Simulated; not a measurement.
**Run report: HF, geometry relaxation**

The run: geometry relaxation of HF. Method and program: RKS PBE0-D4/def2-TZVP.

Figures and captions count atoms from 1; the log counts them from 0 in places.

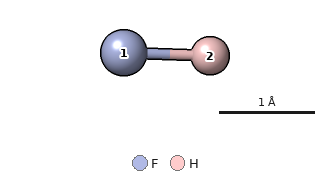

The starting structure (ball-and-stick view, seen at an oblique angle; atoms are numbered from 1 in the order of the input). Bond lengths as drawn: F–H 0.93 Å.

## Results in brief

| quantity | value |
| --- | --- |
| outcome | converged |
| total energy | −2731.8032 eV |
| mean-field energy | −2731.8017 eV |
| dispersion energy | −0.0015 eV |
| SCF solution under orbital rotations | stable |
| largest force (length of the vector) at the end | 0.002 eV/Å |
| dipole moment | 1.93 D |
| hardware | 8 threads of Intel Xeon, 31 GiB of memory available, shared host |
| peak memory | 0.6 GiB |

## Input
```yaml
crystal:
  periodic: [false, false, false]
  atoms:
    - {symbol: F, position_ang: [2.278952, 0.310238, 1.546349]}
    - {symbol: H, position_ang: [1.471359, -0.091880, 1.764808]}
basis:
  gaussian: {orbitals: def2-TZVP}
hamiltonian: {xc: pbe0, dispersion: d4}
relax: {f_tol: 0.005, max_steps: 200}
```

Launched with:
```bash
dft run in.yaml --threads 8 --pin off --events-out ev --progress --plain --max-ram 19148MiB
```

## What the program printed
```
Functional definition: PBE0
  name "PBE0"
  cite "Adamo & Barone, J. Chem. Phys. 110, 6158 (1999) doi:10.1063/1.478522"
  cite "Perdew, Burke & Ernzerhof, Phys. Rev. Lett. 77, 3865 (1996) doi:10.1103/PhysRevLett.77.3865"
  parent pbe
  parameter a = 0.25
  parameter kappa = 0.804
  parameter beta = 0.06672455060314922
  exchange = (1 - a)*pbe_x(kappa = kappa, mu = beta*pi^2/3) + a*exact_x
  correlation = pbe_c(beta = beta)
200 factors; their error is unknown
mean field evaluation 1: about -2730.4198 eV, gradient 3.2e1 eV
mean field evaluation 2: about -2729.1351 eV, gradient 4.6e1 eV
mean field evaluation 4: about -2731.7870 eV, gradient 1.3e-1 eV
mean field evaluation 8: about -2731.7997 eV, gradient 1.2e-2 eV
mean field -2731.79970263 eV, -100.3917873913 hartree, gradient 6.9e-6 eV, S^2 0.000000; 0 other end points of the search recorded, 0 dependent functions left out
the calculation of the forces begins
reference -2731.79971119 eV, -100.3917877058 hartree; 5, 5 occupied and 32, 32 virtual orbitals, 200 factors
relax step   1: F+E_penalty+E_count = -2731.80121861 eV  Δ(F+E_penalty+E_count) = +0.000e0 eV  max|allowed force component| = 4.198e-1 eV/Å  Δτ_max = 0.0000 Å  (21 SCF iters, accepted)
these checks for a lower state are left out or cut short: starts, cluster_reference, orbital_swaps, neighbouring_geometries, increment
200 factors; their error is unknown
mean field evaluation 16: about -2731.7889 eV, gradient 4.9e-4 eV
mean field -2731.80161486 eV, -100.3918576644 hartree, gradient 2.5e-5 eV, S^2 0.000000; 0 other end points of the search recorded, 0 dependent functions left out
the calculation of the forces begins
reference -2731.80162332 eV, -100.3918579754 hartree; 5, 5 occupied and 32, 32 virtual orbitals, 200 factors
relax step   2: F+E_penalty+E_count = -2731.80312870 eV  Δ(F+E_penalty+E_count) = -1.910e-3 eV  max|allowed force component| = 8.780e-2 eV/Å  Δτ_max = 0.0033 Å  (25 SCF iters, accepted)
these checks for a lower state are left out or cut short: starts, cluster_reference, orbital_swaps, neighbouring_geometries, increment
200 factors; their error is unknown
mean field -2731.80169994 eV, -100.3918607911 hartree, gradient 2.5e-5 eV, S^2 0.000000; 0 other end points of the search recorded, 0 dependent functions left out
the calculation of the forces begins
reference -2731.80170838 eV, -100.3918611012 hartree; 5, 5 occupied and 32, 32 virtual orbitals, 200 factors
relax step   3: F+E_penalty+E_count = -2731.80321322 eV  Δ(F+E_penalty+E_count) = -8.452e-5 eV  max|allowed force component| = 1.881e-3 eV/Å  Δτ_max = 0.0009 Å  (25 SCF iters, accepted)
200 factors; their error is unknown
mean field evaluation 32: about -2731.7890 eV, gradient 2.0e-5 eV
```

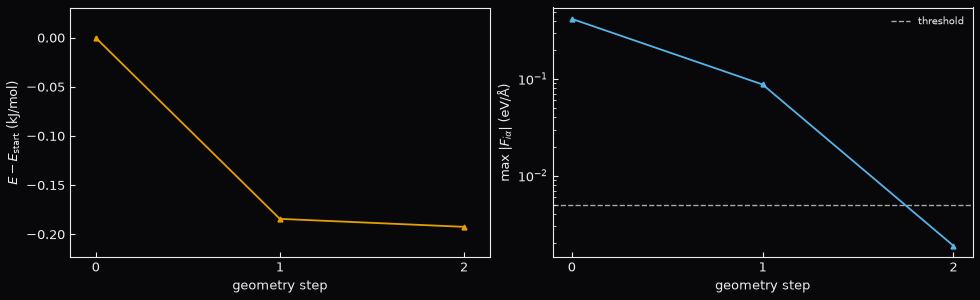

Progress of the relaxation, step by step (the first geometry is step 0 here and step 1 in the log). The largest moves after the best rigid fit, 0.004 Å, are those of F1 and H2. By element the largest moves are H 0.004 Å, F 0.004 Å. Among the contacts that change: F1–H2 0.928 → 0.920 Å. Over 2 geometry steps the energy falls by 0.19 kJ/mol. The largest force component goes from 0.42 to 0.0019 eV/Å. (Atoms are counted from 1 in the order of the input.)

```
mean field -2731.80169994 eV, -100.3918607911 hartree, gradient 2.5e-5 eV, S^2 0.000000; 1 other end points of the search recorded, 0 dependent functions left out
the calculation of the forces begins
reference -2731.80170838 eV, -100.3918611012 hartree; 5, 5 occupied and 32, 32 virtual orbitals, 200 factors
Total energy: -2731.80322166 eV, -100.3919167133 hartree
Atom 0 at     2.275375     0.308457     1.547317 Å, force     0.001881     0.000937    -0.000509 eV/Å
Atom 1 at     1.474936    -0.090099     1.763840 Å, force    -0.001881    -0.000937     0.000509 eV/Å
Dipole moment:    -0.348717    -0.173634     0.094330 e Å
```

## Trajectory as extended XYZ (Å, eV, eV/Å), 3 frames, from step=1 to step=3
```
2
Properties=species:S:1:pos:R:3:forces:R:3 step=1 energy=-2731.80122
F     2.2790    0.3102    1.5463   -0.4198  -0.2090   0.1136
H     1.4714   -0.0919    1.7648    0.4198   0.2090  -0.1136
2
Properties=species:S:1:pos:R:3:forces:R:3 step=2 energy=-2731.80313
F     2.2761    0.3088    1.5471   -0.0878  -0.0437   0.0238
H     1.4742   -0.0905    1.7640    0.0878   0.0437  -0.0238
2
Properties=species:S:1:pos:R:3:forces:R:3 step=3 energy=-2731.80321
F     2.2754    0.3085    1.5473    0.0019   0.0009  -0.0005
H     1.4749   -0.0901    1.7638   -0.0019  -0.0009   0.0005
```

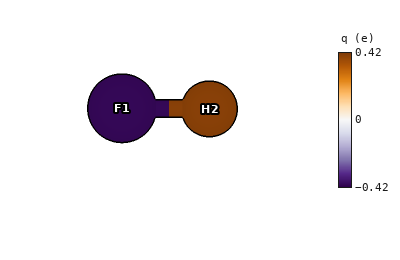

Mulliken charges, as the colour of each atom (ball-and-stick view, seen at an oblique angle; atoms are numbered from 1 in the order of the input; Mulliken charges depend strongly on the basis). By element: F −0.40 and H +0.40 e.

The PBE0-D4/def2-TZVP relaxation behind this (2 atoms in its input) took 0.25 s on 8 threads of Intel Xeon 6975P-C. The machine was shared, and the program was a development build.
